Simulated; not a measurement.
**EuCuSeF: geometry relaxation (part 1 of 2)**

- system: EuCuSeF (P4/nmm, 8 atoms in the cell)
- method: DFT, PBEsol, plane waves, PAW, Ueff = 6 eV on Eu f; Ueff = 4 eV on Cu d, spin-polarised

The structure derives from an entry of the Crystallography Open Database. Figures and captions count atoms from 1; the log counts them from 0 in places.

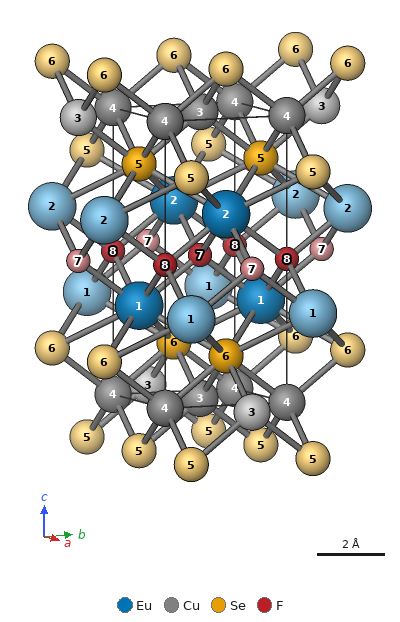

The starting structure (ball-and-stick view of the cell of the calculation, seen slightly off an axis; neighbours outside the cell are drawn fainter; atoms are numbered from 1 in the order of the input). An atom can appear more than once, as a periodic image.

**Input file**
```yaml
crystal:
  lattice:
    - [4.0071061452, 0.0, 0.0]
    - [0.0, 4.0071061452, 0.0]
    - [0.0, 0.0, 8.738787529]
  atoms:
    - { symbol: Eu, position: [0.5, 0.0, 0.3338998942], spin: 7.4 }
    - { symbol: Eu, position: [0.0, 0.5, 0.6661001058], spin: 7.4 }
    - { symbol: Cu, position: [0.5, 0.5, 0.0] }
    - { symbol: Cu, position: [0.0, 0.0, 0.0] }
    - { symbol: Se, position: [0.5, 0.0, 0.8278712906] }
    - { symbol: Se, position: [0.0, 0.5, 0.1721287094] }
    - { symbol: F, position: [0.5, 0.5, 0.5] }
    - { symbol: F, position: [0.0, 0.0, 0.5] }
basis:
  ecutwfc: 420
kpoints:
  mp_grid: { grid: [6, 6, 4] }
hamiltonian:
  xc: pbesol
  hubbard:
    sites:
      - { species: Eu, l: f, u_eff: 6.0 }
      - { species: Cu, l: d, u_eff: 4.0 }
scf:
  occupations: { method: gaussian, width: 0.02 }
  lower_state_search: standard
output:
  forces: true
  eigenvalues: true
  stress: true
magnetization:
  spin_polarized: true
relax:
  adjacent_minimum: "off"
  f_tol: 0.005
  max_steps: 80
  cell: { stress_tol: 0.05 }
```

Hardware: 8 threads of Arm Neoverse V1, 24 GiB of memory available, shared host.

Launched with:
```bash
dft run input.yaml --threads 8 --pin off --max-ram 14336MiB --backend cpu --events-out ev --progress --plain --runs-dir out
```

**Output**
```
Eu: projections on atomic orbitals take those of the free atom [Kr 4d10] 4f7 5s2 5p6 5d0 6s2, of charge +0.00 (hamiltonian.pseudopotentials.projection_atoms); the dataset's partial waves leave at most 1.0e-3 of an orbital's norm unspanned inside its sphere
Cu: projections on atomic orbitals take those of the free atom [Ne] 3s2 3p6 3d10 4s1, of charge +0.00 (hamiltonian.pseudopotentials.projection_atoms); the dataset's partial waves leave at most 2.0e-6 of an orbital's norm unspanned inside its sphere
Se: projections on atomic orbitals take those of the free atom [Ar] 3d10 4s2 4p4, of charge +0.00 (hamiltonian.pseudopotentials.projection_atoms); the dataset's partial waves leave at most 2.3e-6 of an orbital's norm unspanned inside its sphere
F: projections on atomic orbitals take those of the free atom [He] 2s2 2p5, of charge +0.00 (hamiltonian.pseudopotentials.projection_atoms); the dataset's partial waves leave at most 1.6e-8 of an orbital's norm unspanned inside its sphere
Engine: dft, aarch64-unknown-linux-gnu
Pseudopotentials: kind: paw
Pseudopotential: Eu, paw, valence charge 17, recommended cutoff 420 eV (normal), Eu.paw
Pseudopotential: Cu, paw, valence charge 19, recommended cutoff 420 eV (normal), Cu.paw
Pseudopotential: Se, paw, valence charge 16, recommended cutoff 420 eV (normal), Se.paw
Pseudopotential: F, paw, valence charge 7, recommended cutoff 420 eV (normal), F.paw
Functional definition: PBEsol
  exchange = pbesol_x
  correlation = pbesol_c
Crystal: 8 atoms, lattice volume = 140.318 Å³
Basis set: ecut = 420 eV, 2733 PW (Γ), exchange–correlation on 54×54×120 points (8 copies of the dense FFT grid, shifted against one another)
Bands: 80, of which v1, the nominal top of the filled ones, is band 59 counted from 1 (58 counted from 0)
Symmetry: 16 space group operations
Space group: P4/nmm (ITA 129), of the structure as read, at distance tolerance 5.2e-5 Å
Magnetic group: BNS 129.411 (UNI 1071), of the structure as read, at distance tolerance 5.2e-5 Å
k-points: 30 of 144
Non-local potential: Eu, projectors of the file, l = 0: 3, l = 1: 2, l = 2: 2, l = 3: 3
Non-local potential: Cu, projectors of the file, l = 0: 3, l = 1: 2, l = 2: 3, l = 3: 1
Non-local potential: Se, projectors of the file, l = 0: 2, l = 1: 2, l = 2: 3, l = 3: 1
Non-local potential: F, projectors of the file, l = 0: 2, l = 1: 2, l = 2: 1
PAW form: soft (Blöchl's): semilocal exchange-correlation on the pseudo side does not see the compensation charge
PAW frozen core: Eu, regenerated for the run's functional, and the local potential with it (the file was generated under x = pbe(κ = 0.804, μ = 0.2195149727645171), c = pbe(β = 0.06672455060314922))
PAW frozen core: Cu, regenerated for the run's functional, and the local potential with it (the file was generated under x = pbe(κ = 0.804, μ = 0.2195149727645171), c = pbe(β = 0.06672455060314922))
PAW frozen core: Se, regenerated for the run's functional, and the local potential with it (the file was generated under x = pbe(κ = 0.804, μ = 0.2195149727645171), c = pbe(β = 0.06672455060314922))
PAW frozen core: F, regenerated for the run's functional, and the local potential with it (the file was generated under x = pbe(κ = 0.804, μ = 0.2195149727645171), c = pbe(β = 0.06672455060314922))
PAW one-centre angular grid: Eu, 590 points (default); XC on 64 Gauss nodes
PAW one-centre angular grid: Cu, 590 points (default); XC on 64 Gauss nodes
PAW one-centre angular grid: Se, 590 points (default); XC on 64 Gauss nodes
PAW one-centre angular grid: F, 110 points (default); XC on 64 Gauss nodes
Initial density: superposition of atomic densities (chi_scale 0.1, normalization cell, long waves kept whole (reshape's long-wave potential 5.95 eV rms))
Starting moments: Σ|m| = 14.8 μB on 2 of 8 sites
Initial wavefunctions: pseudopotential atomic-orbital guess
Functional: x = pbesol(κ = 0.804, μ = 0.12345679012345678), c = pbesol(β = 0.046)
SCF iter   1: F=—  HF=-43084.917828 eV  |F-HF|=—  |Δ(HF+E_count)|=         —  Δρ=3.55e-1 (↑3.55e-1 ↓3.34e-1)  dr2=1.84e3  dr2_m=4.81e1  M=13.894 μB ∫|m|=14.261 μB  β_m=1.00  ethr=3.10e-3  ⟨swp⟩=10.1  Hψ=23553  notcnv=0  defer=15
preconditioner: auto → Kerker (q_TF=auto, 2.651 Å⁻¹)  [metal: Δε(μ)=0.005 eV  Ē_g=16.191 eV  σ=0.020 eV  W_gap=0.13  n_scr=46 (ndim 8)  ℏωp=27.7 eV  f_vac=0.000  D(μ)=7.85/eV (n_scr^D=68)]
spin=Collinear: Kerker preconditioning applied to the charge; magnetization (m = ρ↑ − ρ↓) channel mixes plain (no charge-response kernel on spin).
SCF iter   2: F=—  HF=-42981.769979 eV  |F-HF|=—  |Δ(HF+E_count)|=    1.03e2  Δρ=2.68e-1 (↑2.68e-1 ↓1.02e-1)  dr2=3.97e2  dr2_m=1.75e1  M=9.269 μB ∫|m|=9.452 μB  β_m=0.30  ethr=3.10e-3  ⟨swp⟩=5.1  Hψ=14155  notcnv=0  defer=590
SCF iter   3: F=—  HF=-42984.783585 eV  |F-HF|=—  |Δ(HF+E_count)|=    3.01e0  Δρ=1.60e-1 (↑1.60e-1 ↓4.33e-2)  dr2=8.43e1  dr2_m=8.72e0  M=13.916 μB ∫|m|=14.304 μB  β_m=1.00  ethr=3.10e-3  ⟨swp⟩=5.7  Hψ=13255  notcnv=0  defer=469
SCF iter   4: F=—  HF=-42975.206252 eV  |F-HF|=—  |Δ(HF+E_count)|=    9.58e0  Δρ=8.87e-2 (↑8.87e-2 ↓3.14e-2)  dr2=5.98e1  dr2_m=2.08e0  M=13.766 μB ∫|m|=14.352 μB  β_m=1.00  ethr=3.10e-3  ⟨swp⟩=4.6  Hψ=10936  notcnv=0  defer=520
SCF iter   5: F=—  HF=-42974.817653 eV  |F-HF|=—  |Δ(HF+E_count)|=   3.89e-1  Δρ=3.31e-1 (↑3.31e-1 ↓4.29e-2)  dr2=2.91e2  dr2_m=3.37e1  M=8.675 μB ∫|m|=9.032 μB  β_m=0.30  ethr=3.10e-3  ⟨swp⟩=7.2  Hψ=15086  notcnv=0  defer=567
SCF iter   6: F=—  HF=-42965.669064 eV  |F-HF|=—  |Δ(HF+E_count)|=    9.15e0  Δρ=5.05e-2 (↑3.52e-2 ↓5.05e-2)  dr2=2.43e1  dr2_m=8.54e-1  M=13.475 μB ∫|m|=13.684 μB  β_m=1.00  ethr=3.10e-3  ⟨swp⟩=5.5  Hψ=10582  notcnv=0  defer=588
SCF iter   7: F=—  HF=-42966.074444 eV  |F-HF|=—  |Δ(HF+E_count)|=   4.05e-1  Δρ=1.84e-1 (↑1.84e-1 ↓3.72e-2)  dr2=9.68e1  dr2_m=7.47e0  M=11.539 μB ∫|m|=11.666 μB  β_m=0.30  ethr=3.10e-3  ⟨swp⟩=6.8  Hψ=11188  notcnv=0  defer=568
SCF iter   8: F=—  HF=-42962.028902 eV  |F-HF|=—  |Δ(HF+E_count)|=    4.05e0  Δρ=4.64e-2 (↑4.24e-2 ↓4.64e-2)  dr2=2.92e0  dr2_m=2.25e0  M=13.986 μB ∫|m|=14.173 μB  β_m=1.00  ethr=3.10e-3  ⟨swp⟩=6.2  Hψ=9853  notcnv=0  defer=536
SCF iter   9: F=—  HF=-42961.707660 eV  |F-HF|=—  |Δ(HF+E_count)|=   3.21e-1  Δρ=1.36e-2 (↑1.14e-2 ↓1.36e-2)  dr2=1.05e0  dr2_m=3.08e-2  M=14.000 μB ∫|m|=14.220 μB  β_m=1.00  ethr=2.47e-3  ⟨swp⟩=5.1  Hψ=8533  notcnv=0  defer=536
SCF iter  10: F=—  HF=-42963.384030 eV  |F-HF|=—  |Δ(HF+E_count)|=    1.68e0  Δρ=1.05e-2 (↑1.03e-2 ↓1.05e-2)  dr2=5.89e-1  dr2_m=2.67e-3  M=14.000 μB ∫|m|=14.214 μB  β_m=0.30  ethr=8.91e-4  ⟨swp⟩=5.8  Hψ=9378  notcnv=0  defer=568
Mixer restart at iter 10: flushing history
spin-set hold released at iteration 10 (site moments contracting): the magnetisation degrees of freedom join the quasi-Newton model from the next iteration; the mixer history was flushed
SCF iter  11: F=—  HF=-42964.263166 eV  |F-HF|=—  |Δ(HF+E_count)|=   8.79e-1  Δρ=7.24e-3 (↑7.24e-3 ↓6.88e-3)  dr2=3.96e-1  dr2_m=5.99e-4  M=14.000 μB ∫|m|=14.207 μB  β_m=0.61  ethr=4.99e-4  ⟨swp⟩=3.9  Hψ=5751  notcnv=0  defer=585
SCF iter  12: F=—  HF=-42965.085891 eV  |F-HF|=—  |Δ(HF+E_count)|=   8.23e-1  Δρ=4.53e-3 (↑4.53e-3 ↓4.42e-3)  dr2=1.76e-1  dr2_m=1.12e-3  M=14.000 μB ∫|m|=14.206 μB  β_m=0.54  ethr=3.36e-4  ⟨swp⟩=4.7  Hψ=9198  notcnv=0  defer=602
SCF iter  13: F=—  HF=-42965.067986 eV  |F-HF|=—  |Δ(HF+E_count)|=   1.79e-2  Δρ=2.08e-3 (↑2.08e-3 ↓1.97e-3)  dr2=8.17e-2  dr2_m=3.65e-4  M=14.000 μB ∫|m|=14.204 μB  β_m=0.62  ethr=1.49e-4  ⟨swp⟩=3.8  Hψ=7638  notcnv=0  defer=594
SCF iter  14: F=—  HF=-42965.062550 eV  |F-HF|=—  |Δ(HF+E_count)|=   5.44e-3  Δρ=1.25e-3 (↑1.25e-3 ↓1.11e-3)  dr2=5.73e-2  dr2_m=2.10e-4  M=14.000 μB ∫|m|=14.201 μB  β_m=0.62  ethr=6.92e-5  ⟨swp⟩=4.5  Hψ=7445  notcnv=0  defer=586
SCF iter  15: F=—  HF=-42965.052434 eV  |F-HF|=—  |Δ(HF+E_count)|=   1.01e-2  Δρ=9.50e-4 (↑9.50e-4 ↓7.46e-4)  dr2=1.66e-2  dr2_m=1.88e-4  M=14.000 μB ∫|m|=14.204 μB  β_m=0.72  ethr=4.86e-5  ⟨swp⟩=5.7  Hψ=7113  notcnv=0  defer=592
SCF iter  16: F=—  HF=-42965.048535 eV  |F-HF|=—  |Δ(HF+E_count)|=   3.90e-3  Δρ=6.00e-4 (↑6.00e-4 ↓5.02e-4)  dr2=4.11e-3  dr2_m=2.90e-5  M=14.000 μB ∫|m|=14.203 μB  β_m=0.83  ethr=1.41e-5  ⟨swp⟩=4.9  Hψ=8064  notcnv=0  defer=585
SCF iter  17: F=—  HF=-42965.048585 eV  |F-HF|=—  |Δ(HF+E_count)|=   4.92e-5  Δρ=5.29e-4 (↑5.29e-4 ↓5.17e-4)  dr2=1.94e-3  dr2_m=1.84e-6  M=14.000 μB ∫|m|=14.204 μB  β_m=0.92  ethr=3.49e-6  ⟨swp⟩=3.5  Hψ=6719  notcnv=0  defer=583
SCF iter  18: F=—  HF=-42965.048290 eV  |F-HF|=—  |Δ(HF+E_count)|=   2.94e-4  Δρ=1.13e-4 (↑1.13e-4 ↓1.12e-4)  dr2=8.67e-5  dr2_m=1.08e-7  M=14.000 μB ∫|m|=14.206 μB  β_m=0.89  ethr=1.64e-6  ⟨swp⟩=3.3  Hψ=6478  notcnv=0  defer=584
SCF iter  19: F=—  HF=-42965.048303 eV  |F-HF|=—  |Δ(HF+E_count)|=   1.29e-5  Δρ=7.83e-5 (↑7.80e-5 ↓7.83e-5)  dr2=3.52e-5  dr2_m=4.09e-8  M=14.000 μB ∫|m|=14.206 μB  β_m=0.84  ethr=7.35e-8  ⟨swp⟩=2.1  Hψ=7485  notcnv=0  defer=583
SCF iter  20: F=—  HF=-42965.048297 eV  |F-HF|=—  |Δ(HF+E_count)|=   5.71e-6  Δρ=3.08e-5 (↑3.08e-5 ↓2.42e-5)  dr2=6.03e-6  dr2_m=1.04e-7  M=14.000 μB ∫|m|=14.206 μB  β_m=0.88  ethr=2.99e-8  ⟨swp⟩=2.1  Hψ=6291  notcnv=0  defer=583
SCF iter  21: F=—  HF=-42965.048296 eV  |F-HF|=—  |Δ(HF+E_count)|=   1.01e-6  Δρ=8.07e-6 (↑8.07e-6 ↓7.61e-6)  dr2=4.20e-7  dr2_m=1.17e-8  M=14.000 μB ∫|m|=14.206 μB  β_m=0.94  ethr=5.11e-9  ⟨swp⟩=2.1  Hψ=6356  notcnv=0  defer=583
SCF iter  22: F=—  HF=-42965.048297 eV  |F-HF|=—  |Δ(HF+E_count)|=   1.19e-7  Δρ=5.41e-6 (↑5.41e-6 ↓5.15e-6)  dr2=1.37e-7  dr2_m=3.02e-10  M=14.000 μB ∫|m|=14.206 μB  β_m=0.92  ethr=3.56e-10  ⟨swp⟩=2.1  Hψ=7780  notcnv=0  defer=583
iter 23 did not close the SCF: its close was put off until two iterations running show no level that it waits for move by more than its bar (scf_convergence_deferred on its scf_iter line)
SCF iter  23: F=-42965.048296 eV  HF=-42965.048297 eV  |F-HF|=9.51e-8  |Δ(HF+E_count)|=   5.79e-9  Δρ=3.76e-6 (↑3.74e-6 ↓3.76e-6)  dr2=5.94e-8  dr2_m=2.02e-11  M=14.000 μB ∫|m|=14.206 μB  β_m=0.76  ethr=8.47e-11  ⟨swp⟩=15.2  Hψ=30707  notcnv=0
iter 24 did not close the SCF: its close was put off until two iterations running show no level that it waits for move by more than its bar (scf_convergence_deferred on its scf_iter line)
SCF iter  24: F=-42965.048296 eV  HF=-42965.048297 eV  |F-HF|=7.61e-9  |Δ(HF+E_count)|=   1.70e-8  Δρ=1.42e-6 (↑1.42e-6 ↓1.35e-6)  dr2=9.90e-9  dr2_m=9.29e-11  M=14.000 μB ∫|m|=14.206 μB  β_m=0.88  ethr=5.04e-11  ⟨swp⟩=2.5  Hψ=15179  notcnv=0
SCF iter  25: F=-42965.048297 eV  HF=-42965.048297 eV  |F-HF|=5.24e-10  |Δ(HF+E_count)|=  8.73e-10  Δρ=3.96e-7 (↑3.96e-7 ↓3.33e-7)  dr2=1.00e-9  dr2_m=1.73e-11  M=14.000 μB ∫|m|=14.206 μB  ethr=8.39e-12  ⟨swp⟩=2.1  Hψ=12410  notcnv=0
SCF 1 converged in 25 iterations: F = -42965.048297 eV  dr2 = 1.00e-9
  greatest PAW one-centre occupation: 1.000 electrons in one spin orbital (limit 2), on the Eu atom at site 1 (counted from 0), in its partial waves of l = 0
relax step   1: F+E_penalty+E_count = -42965.04829650 eV  Δ(F+E_penalty+E_count) = +0.000e0 eV  max|allowed force component| = 3.095e-2 eV/Å  Δτ_max = 0.0000 Å  P = -0.115 GPa  Ω = 140.318 Å³  (25 SCF iters, dr2 threshold 1.00e-7 eV, accepted)
Crystal: 8 atoms, lattice volume = 140.719 Å³
Initial density: handed on by an earlier stage of this run
Starting moments: Σ|m| = 14.8 μB on 2 of 8 sites; this step starts from the density that it was given
Initial wavefunctions: those handed on with the density
iter 1 solved again at ethr=2.76e-6 eV; its pass at ethr=3.10e-3 eV (dr2=3.25e-3 eV) is discarded
SCF iter   1: F=—  HF=-42965.025452 eV  |F-HF|=—  |Δ(HF+E_count)|=         —  Δρ=6.88e-3 (↑6.88e-3 ↓5.24e-3)  dr2=3.11e-3  dr2_m=4.72e-2  M=14.000 μB ∫|m|=14.206 μB  β_m=0.30  ethr=2.76e-6  ⟨swp⟩=3.3  Hψ=20668  notcnv=0  defer=2
preconditioner: auto → Resta (q_TF=auto, 2.649 Å⁻¹)  ε∞=5.1  [insulator: Δε(μ)=1.392 eV  Ē_g=13.581 eV  σ=0.020 eV  W_gap=1.00  n_scr=46 (ndim 8)  ℏωp=27.6 eV  f_vac=0.019  D(μ)=0.00/eV (n_scr^D=0)  ε∞_Penn≈5.1]
spin=Collinear: Resta preconditioning applied to the charge; magnetization (m = ρ↑ − ρ↓) channel mixes plain (no charge-response kernel on spin).
SCF iter   2: F=—  HF=-42965.035568 eV  |F-HF|=—  |Δ(HF+E_count)|=   1.01e-2  Δρ=4.88e-3 (↑4.88e-3 ↓3.81e-3)  dr2=1.13e-3  dr2_m=2.43e-2  M=14.000 μB ∫|m|=14.206 μB  β_m=0.65  ethr=2.64e-6  ⟨swp⟩=2.1  Hψ=8323  notcnv=0
SCF iter   3: F=—  HF=-42965.047077 eV  |F-HF|=—  |Δ(HF+E_count)|=   1.15e-2  Δρ=2.44e-4 (↑1.99e-4 ↓2.44e-4)  dr2=9.67e-5  dr2_m=2.78e-5  M=14.000 μB ∫|m|=14.207 μB  β_m=0.65  ethr=9.59e-7  ⟨swp⟩=2.8  Hψ=10017  notcnv=0  defer=1
SCF iter   4: F=—  HF=-42965.047088 eV  |F-HF|=—  |Δ(HF+E_count)|=   1.11e-5  Δρ=1.90e-4 (↑1.90e-4 ↓1.79e-4)  dr2=1.04e-4  dr2_m=3.05e-6  M=14.000 μB ∫|m|=14.207 μB  β_m=0.54  ethr=8.19e-8  ⟨swp⟩=2.1  Hψ=9189  notcnv=0
SCF iter   5: F=—  HF=-42965.047063 eV  |F-HF|=—  |Δ(HF+E_count)|=   2.49e-5  Δρ=6.51e-5 (↑6.51e-5 ↓4.46e-5)  dr2=7.38e-6  dr2_m=1.35e-6  M=14.000 μB ∫|m|=14.207 μB  β_m=0.51  ethr=8.19e-8  ⟨swp⟩=2.0  Hψ=7744  notcnv=0
SCF iter   6: F=—  HF=-42965.047061 eV  |F-HF|=—  |Δ(HF+E_count)|=   2.47e-6  Δρ=2.03e-5 (↑2.03e-5 ↓1.86e-5)  dr2=9.45e-7  dr2_m=1.32e-7  M=14.000 μB ∫|m|=14.207 μB  β_m=0.67  ethr=6.25e-9  ⟨swp⟩=2.0  Hψ=6769  notcnv=0
SCF iter   7: F=—  HF=-42965.047061 eV  |F-HF|=—  |Δ(HF+E_count)|=   9.80e-8  Δρ=5.27e-6 (↑5.27e-6 ↓3.98e-6)  dr2=7.01e-8  dr2_m=8.84e-9  M=14.000 μB ∫|m|=14.207 μB  β_m=0.69  ethr=8.01e-10  ⟨swp⟩=2.0  Hψ=7649  notcnv=0
SCF iter   8: F=-42965.047061 eV  HF=-42965.047061 eV  |F-HF|=4.18e-9  |Δ(HF+E_count)|=   7.14e-9  Δρ=1.89e-6 (↑1.66e-6 ↓1.89e-6)  dr2=1.65e-8  dr2_m=4.65e-10  M=14.000 μB ∫|m|=14.207 μB  ethr=5.09e-11  ⟨swp⟩=7.2  Hψ=19337  notcnv=0
SCF 2 converged in 8 iterations: F = -42965.047061 eV  dr2 = 1.65e-8
[... from here on the iterations of each SCF are left out, up to the last one ...]
relax step   2: F+E_penalty+E_count = -42965.04706071 eV  Δ(F+E_penalty+E_count) = +1.236e-3 eV  max|allowed force component| = 6.637e-2 eV/Å  Δτ_max = 0.0101 Å  P = -0.134 GPa  Ω = 140.719 Å³  energy of the carried Pulay correction = -6.751e-4 eV  (8 SCF iters, dr2 threshold 6.01e-8 eV, rejected (line search))
Crystal: 8 atoms, lattice volume = 140.338 Å³
preconditioner: auto → Resta (q_TF=auto, 2.651 Å⁻¹)  ε∞=5.2  [insulator: Δε(μ)=1.408 eV  Ē_g=13.583 eV  σ=0.020 eV  W_gap=1.00  n_scr=46 (ndim 8)  ℏωp=27.7 eV  f_vac=0.019  D(μ)=0.00/eV (n_scr^D=0)  ε∞_Penn≈5.2]
spin=Collinear: Resta preconditioning applied to the charge; magnetization (m = ρ↑ − ρ↓) channel mixes plain (no charge-response kernel on spin).
the search or the solves at the SCF's close seem to have found levels that the self-consistency loop had missed (the run counts 1). By its estimate they hold under 1e-12 electrons; where the run keeps them, the occupations were computed again with them
SCF 3 converged in 10 iterations: F = -42965.048527 eV  dr2 = 2.40e-11
relax step   3: F+E_penalty+E_count = -42965.04852719 eV  Δ(F+E_penalty+E_count) = -2.307e-4 eV  max|allowed force component| = 6.037e-3 eV/Å  Δτ_max = 0.0028 Å  P = -0.058 GPa  Ω = 140.338 Å³  energy of the carried Pulay correction = -3.433e-5 eV  (10 SCF iters, accepted)
Crystal: 8 atoms, lattice volume = 140.216 Å³
preconditioner: auto → Resta (q_TF=auto, 2.651 Å⁻¹)  ε∞=5.2  [insulator: Δε(μ)=1.411 eV  Ē_g=13.590 eV  σ=0.020 eV  W_gap=1.00  n_scr=46 (ndim 8)  ℏωp=27.7 eV  f_vac=0.019  D(μ)=0.00/eV (n_scr^D=0)  ε∞_Penn≈5.2]
spin=Collinear: Resta preconditioning applied to the charge; magnetization (m = ρ↑ − ρ↓) channel mixes plain (no charge-response kernel on spin).
SCF 4 converged in 7 iterations: F = -42965.048738 eV  dr2 = 4.09e-9
relax step   4: F+E_penalty+E_count = -42965.04873792 eV  Δ(F+E_penalty+E_count) = -2.107e-4 eV  max|allowed force component| = 8.010e-3 eV/Å  Δτ_max = 0.0011 Å  P = +0.021 GPa  Ω = 140.216 Å³  energy of the carried Pulay correction = +1.713e-4 eV  (7 SCF iters, dr2 threshold 1.26e-8 eV, accepted)
Crystal: 8 atoms, lattice volume = 140.249 Å³
preconditioner: auto → Resta (q_TF=auto, 2.651 Å⁻¹)  ε∞=5.2  [insulator: Δε(μ)=1.409 eV  Ē_g=13.588 eV  σ=0.020 eV  W_gap=1.00  n_scr=46 (ndim 8)  ℏωp=27.7 eV  f_vac=0.019  D(μ)=0.00/eV (n_scr^D=0)  ε∞_Penn≈5.2]
spin=Collinear: Resta preconditioning applied to the charge; magnetization (m = ρ↑ − ρ↓) channel mixes plain (no charge-response kernel on spin).
SCF 5 converged in 6 iterations: F = -42965.048707 eV  dr2 = 1.90e-9
```

Run time: the run behind this (8 atoms in its input) took 69 s on 8 threads of Arm Neoverse V1. The machine was shared, and the program was a development build.
